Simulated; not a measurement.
# Single-point calculation, with input and output: C3H4F (charge +1)

- system: C3H4F, charge +1
- method: RKS B3LYP-D4/def2-TZVPP

The geometry comes from this level: PBE0-D4/def2-TZVP.

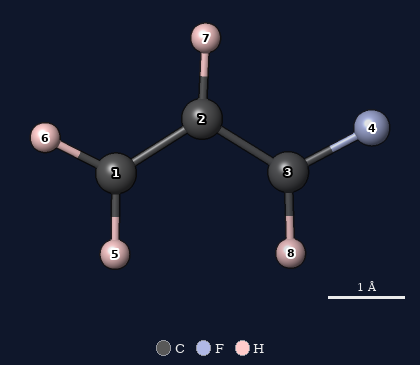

Figure 1. The input geometry (ball-and-stick view, seen at a tilt; atoms are numbered from 1 in the order of the input). Bond lengths as drawn: C–C 1.36 to 1.39 Å, C–F 1.26 Å and C–H 1.08 to 1.09 Å.

Summary:

- outcome: converged
- total energy: −5886.1169 eV
- mean-field energy: −5885.9729 eV
- dispersion energy: −0.1441 eV
- SCF solution under orbital rotations: stable
- hardware: 2 threads of Arm Neoverse N1, 23 GiB of memory available, shared host
- wall time: 3.4 s (CPU time 6.5 s)
- peak memory: 0.31 GiB

Input file:
```yaml
crystal:
  periodic: [false, false, false]
  atoms:
    - {symbol: C, position_ang: [-0.743549, 0.935158, -0.174861]}
    - {symbol: C, position_ang: [0.353517, 0.287705, 0.300365]}
    - {symbol: C, position_ang: [0.470815, -1.054990, -0.026673]}
    - {symbol: F, position_ang: [1.456574, -1.738965, 0.370247]}
    - {symbol: H, position_ang: [-1.488298, 0.424247, -0.779600]}
    - {symbol: H, position_ang: [-0.912617, 1.987106, 0.034679]}
    - {symbol: H, position_ang: [1.115344, 0.767048, 0.906091]}
    - {symbol: H, position_ang: [-0.251785, -1.607311, -0.630249]}
basis:
  gaussian: {orbitals: def2-TZVPP}
total_charge: 1
hamiltonian: {xc: {name: B3LYP}, dispersion: d4}
```

Command:
```bash
dft run in.yaml --threads 2 --pin off --events-out ev --progress --plain --max-ram 4352MiB
```

What the program printed:
```
Functional definition: B3LYP
  name "B3LYP"
  cite "Stephens, Devlin, Chabalowski & Frisch, J. Phys. Chem. 98, 11623 (1994) doi:10.1021/j100096a001"
  cite "Becke, Phys. Rev. A 38, 3098 (1988) doi:10.1103/PhysRevA.38.3098"
  cite "Lee, Yang & Parr, Phys. Rev. B 37, 785 (1988) doi:10.1103/PhysRevB.37.785"
  cite "Vosko, Wilk & Nusair, Can. J. Phys. 58, 1200 (1980) doi:10.1139/p80-159"
  parameter a0 = 0.2
  parameter ax = 0.72
  parameter ac = 0.81
  exchange = (1 - a0 - ax)*slater_x + ax*b88_x + a0*exact_x
  correlation = (1 - ac)*vwn_rpa_c + ac*lyp_c
932 factors; their error is unknown
mean field evaluation 1: about -5877.1465 eV, gradient 6.8e1 eV
mean field evaluation 2: about -5874.9307 eV, gradient 7.8e1 eV
mean field evaluation 4: about -5885.9344 eV, gradient 4.6e0 eV
mean field evaluation 8: about -5885.9747 eV, gradient 2.5e-1 eV
mean field evaluation 16: about -5885.9726 eV, gradient 4.1e-5 eV
mean field -5885.97263736 eV, -216.3055047673 hartree, gradient 4.1e-5 eV, S^2 0.000000; 0 other end points of the search recorded, 0 dependent functions left out
reference -5885.97285115 eV, -216.3055126240 hartree; 15, 15 occupied and 165, 165 virtual orbitals, 932 factors
Total energy: -5886.11694976 eV, -216.3108081505 hartree
```
